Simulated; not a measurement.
# Band structures of AgCl and AgBr

AgCl and AgBr in one structure type (Fm3̄m), both calculated with the PBE functional. They differ in one element alone, Cl and Br, which stand in one column of the periodic table. Each panel has its zero at its own valence-band top.

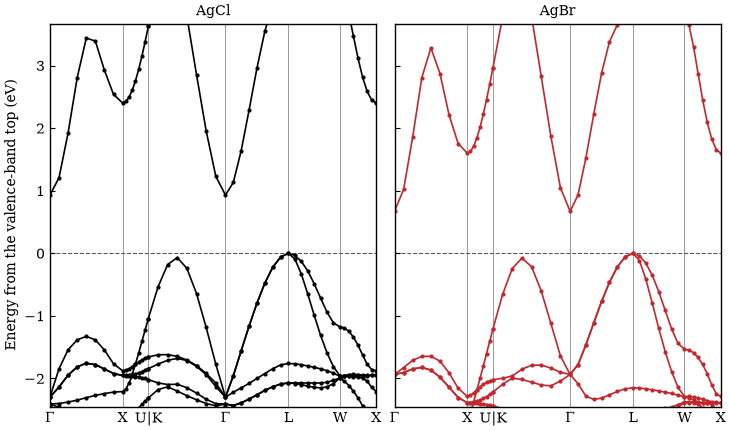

| compound | a (Å) | gap on the path (eV) | kind | valence top | conduction bottom |
| --- | --- | --- | --- | --- | --- |
| AgCl | 5.55 | 0.93 | indirect | L | Γ |
| AgBr | 5.74 | 0.67 | indirect | L | Γ |

From AgCl to AgBr the gap falls, from 0.93 to 0.67 eV. Both gaps are indirect on this path. Spin–orbit coupling is left out, which matters most for the heaviest of them.

Measured cost of the runs behind these results (PBE, 2 atoms), on shared hosts:

| run | formula | k-mesh | cutoff | dense mesh | hardware | wall time |
| --- | --- | --- | --- | --- | --- | --- |
| SCF | AgCl | 8×8×8 | 294 eV | – | 4 threads of Arm Neoverse V2 | 0.44 s |
| SCF, dense-mesh levels and bands, from a saved state | AgCl | 8×8×8 | 294 eV | 18×18×18 | 4 threads of Arm Neoverse V2 | 1.3 s |
| SCF | AgBr | 10×10×10 | 420 eV | – | 4 threads of Arm Neoverse V1 | 0.78 s |
| SCF, dense-mesh levels and bands, from a saved state | AgBr | 10×10×10 | 420 eV | 16×16×16 | 4 threads of Arm Neoverse V1 | 1.9 s |
